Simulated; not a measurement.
# Relaxation around Li on the Al site in Al₂O₃

Li on the Al site in Al₂O₃, a crystal with space group R3̄c: charge state +1, in a supercell of 80 atoms whose total spin moment was set to 3 μB. The atoms were relaxed with PBEsol.

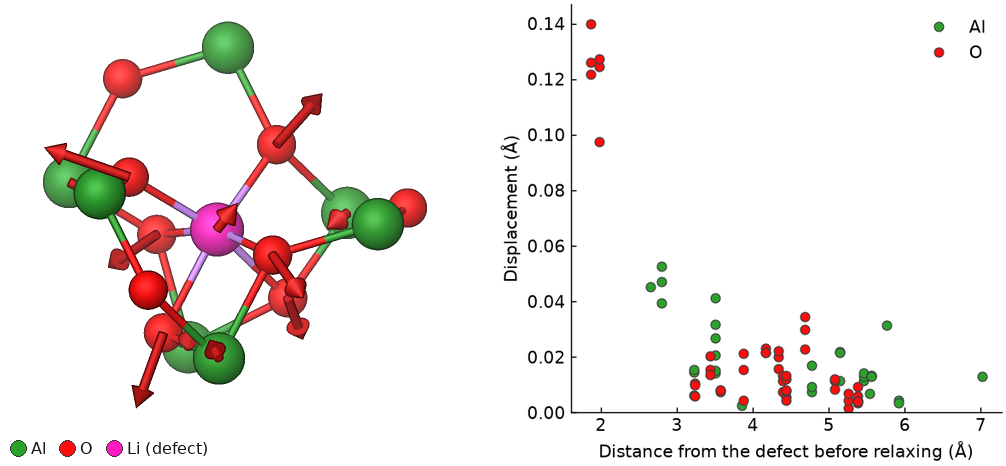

Left: the surroundings of the defect before relaxing, with arrows 11 times as long as the displacements. Right: how far each other atom moves.

The nearest neighbours of the Li atom are six O. Their distance from it grows from 1.92 to 2.04 Å on average. The largest displacement of another atom is 0.14 Å; beyond 4.8 Å, half the shortest distance between a defect and its periodic image, no atom moves by more than 0.04 Å.

Run time: 4.3 min on 4 threads of Arm Neoverse V1, shared host (relaxation of atoms, PBEsol, spin-polarised, LiAl31O48, 80 atoms, charge +1, k-mesh 1×1×1, cutoff 420 eV).
